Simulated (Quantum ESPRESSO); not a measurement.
**NaNiO2: a ladder in the k mesh**

Aim: see how far moments and order energies of NaNiO2 move with the k mesh, and what each rung costs.

Method: PBEsol with U = 6 eV on Ni d (ortho-atomic projectors); plane waves with GBRV 1.5 PBEsol potentials, no spin-orbit coupling (settings of the first rung), in Quantum ESPRESSO 7.5.

## (1) The structure

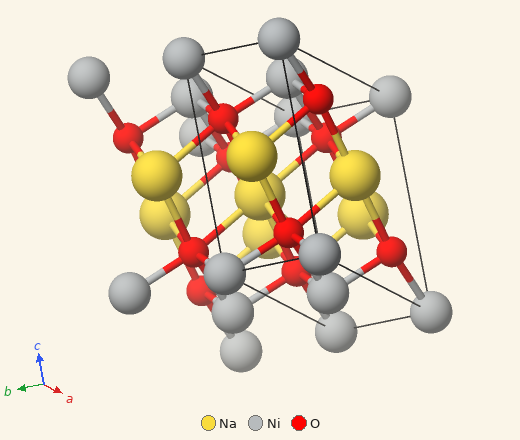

Start, viewed from a free direction; sodium yellow, nickel light grey, oxygen red. 1×2×1 cells are drawn. This picture shows the conventional cell, with its axes. Some periodic images of atoms are drawn too.

The cell comes from the Crystallography Open Database.

## (2) Rung 1, start ferro +

The input, pw.in:

```
&CONTROL
  calculation = 'scf'
  prefix = 'pwscf'
  outdir = './tmp'
  pseudo_dir = './pseudo'
  disk_io = 'nowf'
  tprnfor = .true.
  tstress = .true.
/
&SYSTEM
  ibrav = 0
  celldm(1) = 8
  nat = 4
  ntyp = 3
  ecutwfc = 40
  ecutrho = 280
  nbnd = 29
  occupations = 'smearing'
  smearing = 'fd'
  degauss = 0.00734986
  nspin = 2
  starting_magnetization(1) = 0
  starting_magnetization(2) = 0.1111
  starting_magnetization(3) = 0
/
&ELECTRONS
  conv_thr = 8d-09
  electron_maxstep = 150
  mixing_beta = 0.3
/
ATOMIC_SPECIES
Na     22.9898 na_pbesol_v1.5.uspp.F.UPF
Ni     58.6934 ni_pbesol_v1.4.uspp.F.UPF
O      15.9990 o_pbesol_v1.2.uspp.F.UPF
CELL_PARAMETERS alat
   0.6295150152660   -0.3377885447769    0.0000000000000
   0.6295150152660    0.3377885447769    0.0000000000000
  -0.4624299811257    0.0000000000000    1.2368251669807
ATOMIC_POSITIONS crystal
Na      0.5000000000    0.5000000000    0.5000000000
Ni      0.0000000000    0.0000000000    0.0000000000
O       0.2780000000    0.2780000000    0.7950000000
O       0.7220000000    0.7220000000    0.2050000000
K_POINTS automatic
4 4 2 0 0 0
HUBBARD {ortho-atomic}
U Ni-3d 6.0000
```

On the command line:

```console
$ OMP_NUM_THREADS=1 mpirun -n 4 pw.x -nk 4 -in pw.in > pw.out
```

Log:

```text
Program PWSCF v.7.5 starts

     Message from routine setup:
     using ibrav=0 with symmetry is DISCOURAGED, use correct ibrav instead

     K-points division:     npool     =       4
     Subspace diagonalization in iterative solution of the eigenvalue problem:

     bravais-lattice index     =            0
     lattice parameter (alat)  =       8.0000  a.u.
     unit-cell volume          =     269.3142 (a.u.)^3
     number of atoms/cell      =            4
     number of atomic types    =            3
     number of electrons       =        39.00
     number of Kohn-Sham states=           29
     kinetic-energy cutoff     =      40.0000  Ry
     charge density cutoff     =     280.0000  Ry
     scf convergence threshold =      8.0E-09
     mixing beta               =       0.3000
     number of iterations used =            8  plain     mixing
     Exchange-correlation= SLA  PW   PSX  PSC
                           (   1   4  10   8   0   0   0)
     Hubbard projectors: ortho-atomic
     Hubbard parameters of DFT+U (Dudarev formulation) in eV:
     U(Ni-3d) =  6.0000

     Internal variables: lda_plus_u =T, lda_plus_u_kind = 0

     Internal variables: orbital_resolved =F, hub_pot_fix =F, apply_U = F

     celldm(1)=   8.000000  celldm(2)=   0.000000  celldm(3)=   0.000000
     celldm(4)=   0.000000  celldm(5)=   0.000000  celldm(6)=   0.000000

     crystal axes: (cart. coord. in units of alat)
               a(1) = (   0.629515  -0.337789   0.000000 )
               a(2) = (   0.629515   0.337789   0.000000 )
               a(3) = (  -0.462430   0.000000   1.236825 )

     reciprocal axes: (cart. coord. in units 2 pi/alat)
               b(1) = (  0.794262 -1.480216  0.296962 )
               b(2) = (  0.794262  1.480216  0.296962 )
               b(3) = ( -0.000000  0.000000  0.808522 )

     PseudoPot. # 1 for Na read from file:
     na_pbesol_v1.5.uspp.F.UPF
     Pseudo is Ultrasoft, Zval =  9.0

     PseudoPot. # 2 for Ni read from file:
     ni_pbesol_v1.4.uspp.F.UPF
     Pseudo is Ultrasoft + core correction, Zval = 18.0

     PseudoPot. # 3 for O  read from file:
     o_pbesol_v1.2.uspp.F.UPF
     Pseudo is Ultrasoft + core correction, Zval =  6.0

     atomic species   valence    mass     pseudopotential
     Na                9.00    22.98980     Na( 1.00)
     Ni               18.00    58.69340     Ni( 1.00)
     O                 6.00    15.99900     O ( 1.00)

     Starting magnetic structure
     atomic species   magnetization
     Na              0.000
     Ni              0.111
     O               0.000

      4 Sym. Ops., with inversion, found

   Cartesian axes

     site n.     atom                  positions (alat units)
         1        Na     tau(   1) = (   0.3983000   0.0000000   0.6184126  )
         2        Ni     tau(   2) = (   0.0000000   0.0000000   0.0000000  )
         3        O      tau(   3) = (  -0.0176215  -0.0000000   0.9832760  )
         4        O      tau(   4) = (   0.8142215  -0.0000000   0.2535492  )

     number of k points=    14  Fermi-Dirac smearing, width (Ry)=  0.0073
                       cart. coord. in units 2pi/alat
        k(    1) = (   0.0000000   0.0000000   0.0000000), wk =   0.0312500
        k(    2) = (   0.0000000   0.0000000  -0.4042609), wk =   0.0312500
        k(    3) = (   0.1985656   0.3700540   0.0742406), wk =   0.1250000
        k(    4) = (   0.1985656   0.3700540  -0.3300202), wk =   0.1250000
        k(    5) = (  -0.3971311  -0.7401080  -0.1484812), wk =   0.0625000
        [... 9 further k-points ...]

     Dense  grid:    21345 G-vectors     FFT dimensions: (  32,  32,  60)

     Smooth grid:     9199 G-vectors     FFT dimensions: (  24,  24,  45)

     Check: negative core charge=   -0.000009
     Generating pointlists ...
     new r_m :   0.2232 (alat units)  1.7858 (a.u.) for type    1
     new r_m :   0.1902 (alat units)  1.5212 (a.u.) for type    2
     new r_m :   0.1902 (alat units)  1.5212 (a.u.) for type    3

     Initial potential from superposition of free atoms

     starting charge      36.9936, renormalised to      39.0000

     STARTING HUBBARD OCCUPATIONS:

     =================== HUBBARD OCCUPATIONS ===================
     ------------------------ ATOM    2 ------------------------
     Tr[ns(  2)] (up, down, total) =   5.00000  3.00000  8.00000
     Atomic magnetic moment for atom   2 =   2.00000
     [... lines left out ...]
     Number of occupied Hubbard levels =    8.0000

     Atomic wfc used for Hubbard projectors are orthogonalized

     Starting wfcs are   26 randomized atomic wfcs +    3 random wfcs

     Self-consistent Calculation

     iteration #  1     ecut=    40.00 Ry     beta= 0.30
     Davidson diagonalization with overlap
     ethr =  1.00E-02,  avg # of iterations =  4.9

     =================== HUBBARD OCCUPATIONS ===================
     ------------------------ ATOM    2 ------------------------
     Tr[ns(  2)] (up, down, total) =   4.61364  1.40255  6.01619
     Atomic magnetic moment for atom   2 =   3.21109
     [... lines left out ...]
     Number of occupied Hubbard levels =    6.0162

     total energy              =    -499.69884926 Ry
     estimated scf accuracy    <      10.97614127 Ry

     total magnetization       =     3.23 Bohr mag/cell
     absolute magnetization    =     3.35 Bohr mag/cell

     iteration #  2     ecut=    40.00 Ry     beta= 0.30
     Davidson diagonalization with overlap
     ethr =  1.00E-02,  avg # of iterations =  2.5

     total energy              =    -501.59937815 Ry
     estimated scf accuracy    <       7.26965573 Ry

     total magnetization       =     0.59 Bohr mag/cell
     absolute magnetization    =     0.61 Bohr mag/cell

     [... further iterations left out ...]

     iteration # 18     ecut=    40.00 Ry     beta= 0.30
     Davidson diagonalization with overlap
     ethr =  1.80E-10,  avg # of iterations =  1.6

     total energy              =    -502.57574457 Ry
     estimated scf accuracy    <       0.00000002 Ry

     total magnetization       =     1.00 Bohr mag/cell
     absolute magnetization    =     1.56 Bohr mag/cell

     iteration # 19     ecut=    40.00 Ry     beta= 0.30
     Davidson diagonalization with overlap
     ethr =  6.07E-11,  avg # of iterations =  2.0

     Magnetic moment per site  (integrated on atomic sphere of radius R)
     atom   1 (R=0.223)  charge=  7.9747  magn=  0.0017
     atom   2 (R=0.190)  charge= 15.2726  magn=  1.1886
     atom   3 (R=0.190)  charge=  5.3037  magn= -0.1095
     atom   4 (R=0.190)  charge=  5.3037  magn= -0.1095

     End of self-consistent calculation

     =================== HUBBARD OCCUPATIONS ===================
     ------------------------ ATOM    2 ------------------------
     Tr[ns(  2)] (up, down, total) =   4.69872  3.47557  8.17429
     Atomic magnetic moment for atom   2 =   1.22316
     [... lines left out ...]
     Number of occupied Hubbard levels =    8.1743

     [... lines left out ...]
     the Fermi energy is     8.5911 ev

!    total energy              =    -502.57574471 Ry
     estimated scf accuracy    <          2.8E-09 Ry
     smearing contrib. (-TS)   =      -0.00189025 Ry
     internal energy E=F+TS    =    -502.57385446 Ry

     The total energy is F=E-TS. E is the sum of the following terms:
     one-electron contribution =    -345.28410369 Ry
     hartree contribution      =     191.12027975 Ry
     xc contribution           =     -63.67887863 Ry
     ewald contribution        =    -284.86759724 Ry
     Hubbard energy            =       0.13644535 Ry

     total magnetization       =     1.00 Bohr mag/cell
     absolute magnetization    =     1.56 Bohr mag/cell

     convergence has been achieved in  19 iterations

     Forces acting on atoms (cartesian axes, Ry/au):

     atom    1 type  1   force =     0.00000000    0.00000000    0.00000000
     atom    2 type  2   force =     0.00000000    0.00000000    0.00000000
     atom    3 type  3   force =     0.00587381    0.00000000    0.02965862
     atom    4 type  3   force =    -0.00587381    0.00000000   -0.02965862

     Total force =     0.042758     Total SCF correction =     0.000043

     Computing stress (Cartesian axis) and pressure

          total   stress  (Ry/bohr**3)                   (kbar)     P=      -35.66
  -0.00029671   0.00000000  -0.00003791          -43.65        0.00       -5.58
   0.00000000  -0.00013505   0.00000000            0.00      -19.87        0.00
  -0.00003791  -0.00000000  -0.00029549           -5.58       -0.00      -43.47

=------------------------------------------------------------------------------=
   JOB DONE.
=------------------------------------------------------------------------------=
```

Wall time 9.8 s (4 MPI ranks of Arm Neoverse V2, shared host); peak memory 0.33 GiB.

Spin moment in the atom's sphere by atom:

```
atom  spin moment in the atom's sphere (μB)
 Na1                                   0.00
 Ni2                                   1.19
  O3                                  -0.11
  O4                                  -0.11
```

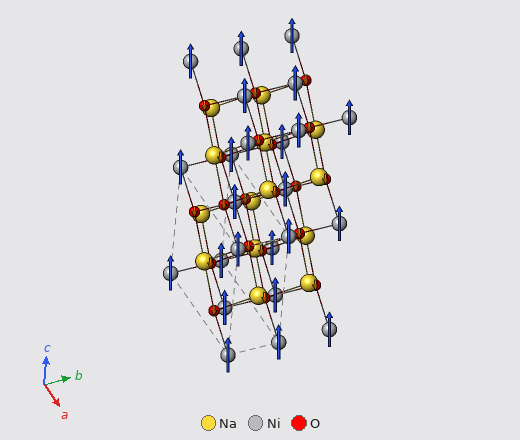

Spin moment in the atom's sphere as arrows, the longest 1.19 μB. Up and down stand for the sign. Arrows give size and sign along the axis of quantisation, drawn up and down the page. Each arrow also spans its atom, so small moments look longer than they are. The two directions have two colours. 1×2×2 conventional cells are drawn. Some periodic images of atoms are drawn too.

Read from the output:

* magnetization: 1 μB
* final state: ferromagnetic

## (3) Rung 1, start antiferro q=(1/2,1/2,0) +-

The wavevector q is in fractions of the reciprocal vectors of the crystal's primitive cell, as the cells of these inputs are built from it; moments change sign between cells as cos(2π q·R).

The input, pw.in:

```
&CONTROL
  calculation = 'scf'
  prefix = 'pwscf'
  outdir = './tmp'
  pseudo_dir = './pseudo'
  disk_io = 'nowf'
  tprnfor = .true.
  tstress = .true.
/
&SYSTEM
  ibrav = 0
  celldm(1) = 8
  nat = 8
  ntyp = 4
  ecutwfc = 40
  ecutrho = 280
  nbnd = 51
  occupations = 'smearing'
  smearing = 'fd'
  degauss = 0.00734986
  nspin = 2
  starting_magnetization(1) = 0
  starting_magnetization(2) = 0.1111
  starting_magnetization(3) = -0.1111
  starting_magnetization(4) = 0
/
&ELECTRONS
  conv_thr = 1.6d-08
  electron_maxstep = 150
  mixing_beta = 0.3
/
ATOMIC_SPECIES
Na     22.9898 na_pbesol_v1.5.uspp.F.UPF
Ni1    58.6934 ni_pbesol_v1.4.uspp.F.UPF
Ni2    58.6934 ni_pbesol_v1.4.uspp.F.UPF
O      15.9990 o_pbesol_v1.2.uspp.F.UPF
CELL_PARAMETERS alat
   1.2590300305319   -0.6755770895537    0.0000000000000
   1.2590300305319    0.0000000000000    0.0000000000000
  -0.4624299811257    0.0000000000000    1.2368251669807
ATOMIC_POSITIONS crystal
Na      0.0000000000    0.5000000000    0.5000000000
Na      0.5000000000    0.5000000000    0.5000000000
Ni1     0.0000000000    0.0000000000    0.0000000000
Ni2     0.5000000000    0.0000000000    0.0000000000
O       0.0000000000    0.2780000000    0.7950000000
O       0.5000000000    0.2780000000    0.7950000000
O       0.0000000000    0.7220000000    0.2050000000
O       0.5000000000    0.7220000000    0.2050000000
K_POINTS automatic
2 4 2 0 0 0
HUBBARD {ortho-atomic}
U Ni1-3d 6.0000
U Ni2-3d 6.0000
```

On the command line:

```console
$ OMP_NUM_THREADS=1 mpirun -n 4 pw.x -nk 2 -in pw.in > pw.out
```

Log:

```text
     [... lines left out ...]
Program PWSCF v.7.5 starts
     [... lines left out ...]
     number of atoms/cell      =            8
     [... lines left out ...]
     number of electrons       =        78.00
     number of Kohn-Sham states=           51
     kinetic-energy cutoff     =      40.0000  Ry
     charge density cutoff     =     280.0000  Ry
     scf convergence threshold =      1.6E-08
     [... lines left out ...]
      4 Sym. Ops., with inversion, found
     [... lines left out ...]
     number of k points=    10  Fermi-Dirac smearing, width (Ry)=  0.0073
     [... lines left out ...]
     iteration # 24     ecut=    40.00 Ry     beta= 0.30
     [... lines left out ...]
     Magnetic moment per site  (integrated on atomic sphere of radius R)
     atom   1 (R=0.223)  charge=  7.9739  magn=  0.0007
     atom   2 (R=0.223)  charge=  7.9739  magn= -0.0007
     atom   3 (R=0.190)  charge= 15.2710  magn=  1.1642
     atom   4 (R=0.190)  charge= 15.2710  magn= -1.1641
     atom   5 (R=0.190)  charge=  5.3053  magn=  0.1848
     atom   6 (R=0.190)  charge=  5.3053  magn= -0.1848
     atom   7 (R=0.190)  charge=  5.3053  magn=  0.1848
     atom   8 (R=0.190)  charge=  5.3053  magn= -0.1848
     [... lines left out ...]
     Tr[ns(  3)] (up, down, total) =   4.68451  3.48842  8.17293
     [... lines left out ...]
     Tr[ns(  4)] (up, down, total) =   3.48847  4.68446  8.17292
     [... lines left out ...]
     the Fermi energy is     8.5689 ev
!    total energy              =   -1005.15023244 Ry
     estimated scf accuracy    <       0.00000001 Ry
     smearing contrib. (-TS)   =      -0.00323661 Ry
     [... lines left out ...]
     total magnetization       =     0.00 Bohr mag/cell
     absolute magnetization    =     3.30 Bohr mag/cell
     convergence has been achieved in  24 iterations
     [... lines left out ...]
     Total force =     0.061987     Total SCF correction =     0.000023
     [... lines left out ...]
          total   stress  (Ry/bohr**3)                   (kbar)     P=      -39.99
     [... lines left out ...]
```

Run time: 47 s. Hardware: 4 MPI ranks; peak memory 0.46 GiB.

Spin moment in the atom's sphere by atom:

```
atom  spin moment in the atom's sphere (μB)
 Na1                                   0.00
 Na2                                   0.00
 Ni3                                   1.16
 Ni4                                  -1.16
  O5                                   0.18
  O6                                  -0.18
  O7                                   0.18
  O8                                  -0.18
```

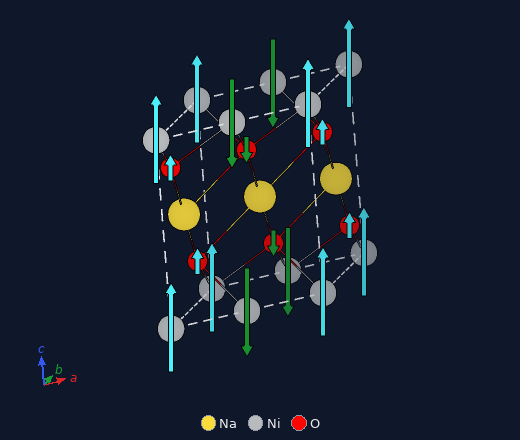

Spin moment in the atom's sphere as arrows, the longest 1.16 μB. Up and down stand for the sign. Arrows give size and sign along the axis of quantisation, drawn up and down the page. Each arrow also spans its atom, so small moments look longer than they are. The two directions have two colours. Bonds to atoms that aren't drawn are left out. Some periodic images of atoms are drawn too.

Numbers from this step:

* magnetization: 0 μB
* final state: antiferromagnetic

## (4) Rung 3, start ferro +

The input, pw.in:

```
&CONTROL
  calculation = 'scf'
  prefix = 'pwscf'
  outdir = './tmp'
  pseudo_dir = './pseudo'
  disk_io = 'nowf'
  tprnfor = .true.
  tstress = .true.
/
&SYSTEM
  ibrav = 0
  celldm(1) = 8
  nat = 4
  ntyp = 3
  ecutwfc = 40
  ecutrho = 280
  nbnd = 29
  occupations = 'smearing'
  smearing = 'fd'
  degauss = 0.00734986
  nspin = 2
  starting_magnetization(1) = 0
  starting_magnetization(2) = 0.1111
  starting_magnetization(3) = 0
/
&ELECTRONS
  conv_thr = 8d-09
  electron_maxstep = 150
  mixing_beta = 0.3
/
ATOMIC_SPECIES
Na     22.9898 na_pbesol_v1.5.uspp.F.UPF
Ni     58.6934 ni_pbesol_v1.4.uspp.F.UPF
O      15.9990 o_pbesol_v1.2.uspp.F.UPF
CELL_PARAMETERS alat
   0.6295150152660   -0.3377885447769    0.0000000000000
   0.6295150152660    0.3377885447769    0.0000000000000
  -0.4624299811257    0.0000000000000    1.2368251669807
ATOMIC_POSITIONS crystal
Na      0.5000000000    0.5000000000    0.5000000000
Ni      0.0000000000    0.0000000000    0.0000000000
O       0.2780000000    0.2780000000    0.7950000000
O       0.7220000000    0.7220000000    0.2050000000
K_POINTS automatic
6 6 6 0 0 0
HUBBARD {ortho-atomic}
U Ni-3d 6.0000
```

On the command line:

```console
$ OMP_NUM_THREADS=1 mpirun -n 4 pw.x -nk 4 -in pw.in > pw.out
```

Log:

```text
     [... lines left out ...]
Program PWSCF v.7.5 starts
     [... lines left out ...]
     number of atoms/cell      =            4
     [... lines left out ...]
     number of electrons       =        39.00
     number of Kohn-Sham states=           29
     kinetic-energy cutoff     =      40.0000  Ry
     charge density cutoff     =     280.0000  Ry
     scf convergence threshold =      8.0E-09
     [... lines left out ...]
      4 Sym. Ops., with inversion, found
     [... lines left out ...]
     number of k points=    68  Fermi-Dirac smearing, width (Ry)=  0.0073
     [... lines left out ...]
     iteration # 20     ecut=    40.00 Ry     beta= 0.30
     [... lines left out ...]
     Magnetic moment per site  (integrated on atomic sphere of radius R)
     atom   1 (R=0.223)  charge=  7.9744  magn=  0.0011
     atom   2 (R=0.190)  charge= 15.2708  magn=  1.1435
     atom   3 (R=0.190)  charge=  5.3048  magn= -0.0851
     atom   4 (R=0.190)  charge=  5.3048  magn= -0.0851
     [... lines left out ...]
     Tr[ns(  2)] (up, down, total) =   4.67455  3.49885  8.17339
     [... lines left out ...]
     the Fermi energy is     8.5988 ev
!    total energy              =    -502.57511074 Ry
     estimated scf accuracy    <          4.9E-09 Ry
     smearing contrib. (-TS)   =      -0.00120011 Ry
     [... lines left out ...]
     total magnetization       =     1.00 Bohr mag/cell
     absolute magnetization    =     1.48 Bohr mag/cell
     convergence has been achieved in  20 iterations
     [... lines left out ...]
     Total force =     0.047336     Total SCF correction =     0.000053
     [... lines left out ...]
          total   stress  (Ry/bohr**3)                   (kbar)     P=      -40.89
     [... lines left out ...]
```

Wall time 36 s (4 MPI ranks); peak memory 0.4 GiB.

This step gave:

- magnetization: 1 μB
- final state: ferromagnetic
- largest moment: 1.143 μB

[end of part 1 of 3]

[Logs and program files are shortened in this print: banners, set-up blocks, solver, clock and traceback lines can be left out without a mark of their own.]

[Logs are printed without paths, hosts, clocks, repeated set-up lines and the standing remarks that a program may print on its own settings, such as how far it seeks lower states.]

[Hosts, paths, dates, database ids (printed as entryN), source tags and the programs' standing remarks are cut or masked in the printed files.]

[Where a cell is said to come from a database of computed structures, the database is the Materials Project.]
